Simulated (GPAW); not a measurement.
Consider AlHO2 (delta-AlOOH, Pmn2_1).

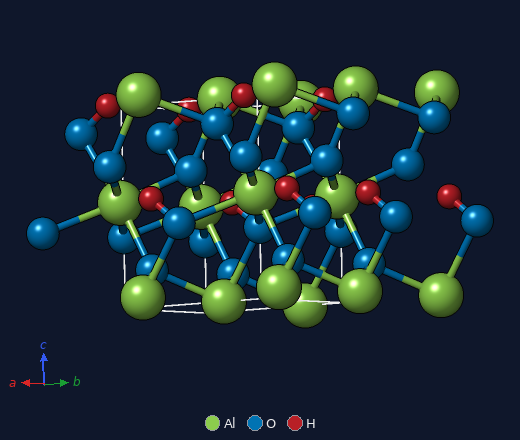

The structure (aluminium green, oxygen blue, hydrogen red). 2×2×1 cells are drawn. Some periodic images of atoms are drawn too.

```cif
data_structure
_symmetry_space_group_name_H-M 'P 1'
_symmetry_Int_Tables_number 1
_cell_length_a 2.8320
_cell_length_b 4.2242
_cell_length_c 4.7125
_cell_angle_alpha 90.000
_cell_angle_beta 90.000
_cell_angle_gamma 90.000
_cell_volume 56.38
loop_
_atom_site_label
_atom_site_type_symbol
_atom_site_fract_x
_atom_site_fract_y
_atom_site_fract_z
_atom_site_occupancy
Al1 Al 0.50000 0.27490 0.50000 1
Al2 Al 0.00000 0.72510 0.00000 1
O3 O 0.50000 0.99920 0.85300 1
O4 O 0.00000 0.00080 0.35300 1
O5 O 0.50000 0.49870 0.15600 1
O6 O 0.00000 0.50130 0.65600 1
H7 H 0.50000 0.19980 0.98340 1
H8 H 0.00000 0.80020 0.48340 1
```

Absorber: atom 3, with 1 H at 1.05 Å, 2 Al at 1.96 Å and 1 Al at 2.03 Å (distorted tetrahedral, site symmetry m). Method: GPAW, LDA, full core hole (charged cell), 32-atom cell with 6.3 Å between holes, 3×3×3 k points, dipole transitions, Gaussian full width 0.9 eV up to 4 eV, rising linearly to 3.5 eV at 25 eV.

Question: Where do the maxima of the O K edge fall?

Main maxima up to 24 eV above the zero (height): 3.4 eV (4.45), 6.7 eV (2.11) and 21.8 eV (0.59). A K edge sees empty p states on the absorber. The total-energy difference plus the lowest empty eigenvalue puts the zero at 538.65 eV. One term is added: -8.83 eV, since the hole is spin-paired here and a spin-polarised one costs that much less in the free atom (computed apart). The photon energy is then 529.82 eV. The functional and the charged cell's background leave an error in such absolute values: in the free atom LDA prices this hole 4.1 eV below PBE (computed apart), and PBE is itself good to a few eV.

The O K spectrum (energy from the lowest empty level; intensity scaled to a mean of 1 over the first 20 eV; polarised curves are means over the symmetry-equivalent atoms):

| E (eV) | isotropic | ε ∥ x | ε ∥ y | ε ∥ z |
| --- | --- | --- | --- | --- |
| -2.0 | 0.00 | 0.00 | 0.00 | 0.00 |
| -0.5 | 0.00 | 0.00 | 0.00 | 0.00 |
| 1.0 | 0.16 | 0.07 | 0.19 | 0.21 |
| 2.5 | 2.13 | 1.97 | 2.04 | 2.39 |
| 4.0 | 2.95 | 2.64 | 3.58 | 2.64 |
| 5.5 | 1.90 | 1.49 | 1.78 | 2.42 |
| 7.0 | 2.04 | 1.67 | 2.60 | 1.86 |
| 8.5 | 0.93 | 0.77 | 1.22 | 0.81 |
| 10.0 | 0.48 | 0.50 | 0.50 | 0.46 |
| 11.5 | 0.23 | 0.26 | 0.15 | 0.30 |
| 13.0 | 0.26 | 0.47 | 0.09 | 0.22 |
| 14.5 | 0.35 | 0.51 | 0.19 | 0.34 |
| 16.0 | 0.39 | 0.37 | 0.39 | 0.41 |
| 17.5 | 0.44 | 0.37 | 0.52 | 0.45 |
| 19.0 | 0.51 | 0.50 | 0.54 | 0.48 |
| 20.5 | 0.56 | 0.61 | 0.54 | 0.54 |
| 22.0 | 0.59 | 0.66 | 0.55 | 0.56 |
| 23.5 | 0.52 | 0.60 | 0.48 | 0.46 |
| 25.0 | 0.44 | 0.54 | 0.38 | 0.41 |
| 26.5 | 0.48 | 0.60 | 0.38 | 0.45 |
| 28.0 | 0.54 | 0.68 | 0.43 | 0.51 |

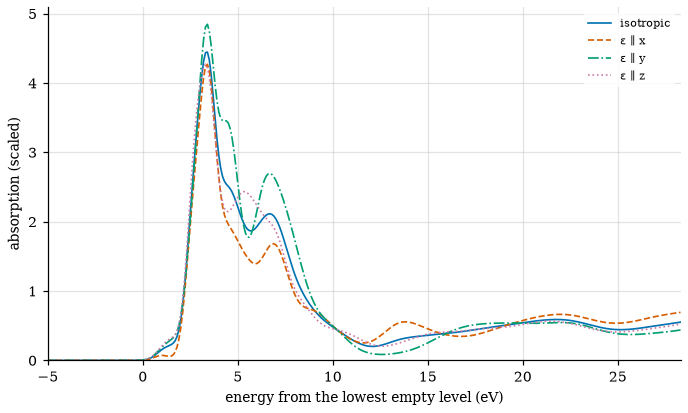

The O K edge.

The crystal has 2 inequivalent O sites and not all are shown here, while a measurement adds them all. The holes are only 6.3 Å apart, so the shape is probably not converged with cell size; no larger cell was run here. The mesh is coarse (0.38 Å⁻¹ between points), so small maxima may be mesh ripples. The structure is a published determination, not relaxed.

Measured cost of the runs behind these results (GPAW, LDA, AlHO2, cutoff 500 eV), all on 4 MPI ranks of Arm Neoverse V2, shared host:

| run | atoms | k-mesh | spectrum's k-mesh | empty bands | core hole | wall time |
| --- | --- | --- | --- | --- | --- | --- |
| SCF | 8 | 9×6×5 | – | – | – | 12 s |
| core-level spectrum | 32 | 3×3×3 | 3×3×3 | 137 | FCH | 3.7 min |

[Banner, clock and machine lines of the logs are left out without a mark of their own.]

[Logs are printed without paths, hosts, clocks, repeated set-up lines and the standing remarks that a program may print on its own settings, such as how far it seeks lower states.]

[Hosts, paths, dates, database ids (printed as entryN), source tags and the programs' standing remarks are cut or masked in the printed files.]

[Lists of maxima count a maximum above −3 eV only where it reaches 4 % of the highest in the window and stands out from its surroundings by 2 % of it (1.5 % where it reaches 55 %); shoulders and weaker maxima are passed over, and of the rest the first, up to two pre-edge ones and the few strongest are named.]
